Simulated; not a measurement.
# Structure of ThSO

ThSO, tetragonal, space group P4/nmm (No. 129); a = 3.977 Å and c = 6.772 Å. Cell and atoms were relaxed with r²SCAN.

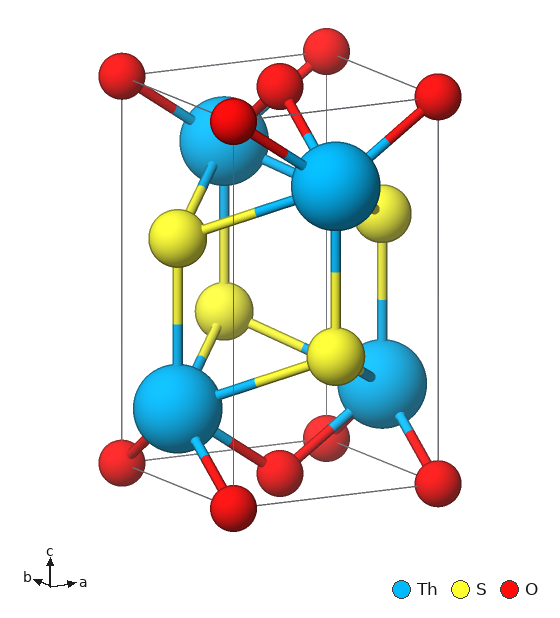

An atom on a face belongs half to this cell, one on an edge a quarter and one at a corner an eighth, since the neighbouring cells share it. That gives:

```
element        place  drawn  share of each  atoms
     Th    on a face      4            1/2      2
      S    on a face      4            1/2      2
      O  at a corner      8            1/8      1
      O    on a face      2            1/2      1
```

So the cell holds 2 Th, 2 S and 2 O, which is two formula units of ThSO.

Its volume is 107.11 Å³ and the atoms in it weigh 560.19 u, so the density is 560.19 × 1.6605 / 107.11 = 8.68 g/cm³.

The run says nothing on whether this crystal structure is the stable one.

Cost of the run (cell relaxation, r2SCAN, ThSO, 6 atoms, k-mesh 7×7×4, cutoff 500 eV): 15 s of wall time on 4 threads of Arm Neoverse V1, shared host.
